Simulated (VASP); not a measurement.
# Density of states of CdS

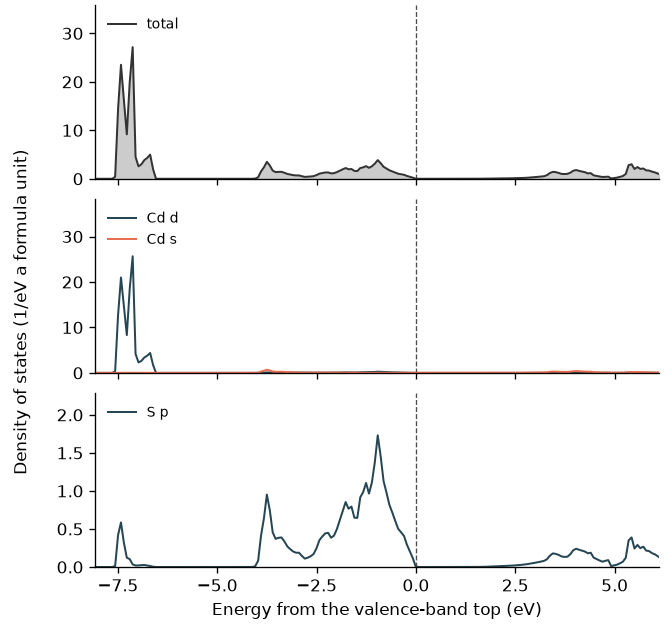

Greenockite (CdS) in the hexagonal space group P6₃mc, a = 4.193 Å and c = 6.831 Å. Calculated in VASP with the PBE functional (9 × 9 × 5 k-points). The cell was relaxed with PBE. Zero is the top of the valence band.

On the mesh of the run the filled and the empty states are 1.11 eV apart. From about −4.0 eV up to zero the filled states follow one another without a break and hold 6 electrons a formula unit; taken together they are mainly S p (about 40 %). The next group, from −7.6 to −6.6 eV, holds 10 electrons: almost all Cd d. PBE puts such filled d levels too high, by one to three eV. The run's other 2 electrons a formula unit lie deeper. PBE as a rule gives too small a gap, so the measured one is probably larger. Just above the gap the states are so sparse that the curve seems empty up to about 2.7 eV. Shares are parts of the total, and like the curves by orbital they count only what lies inside spheres round the atoms.

Cost of the run (VASP, SCF and DOS, PBE, CdS, 4 atoms, k-mesh 9×9×5, cutoff 400 eV): 34 s of wall time on 4 MPI ranks of AMD EPYC 7R43 (Zen 3), shared host.
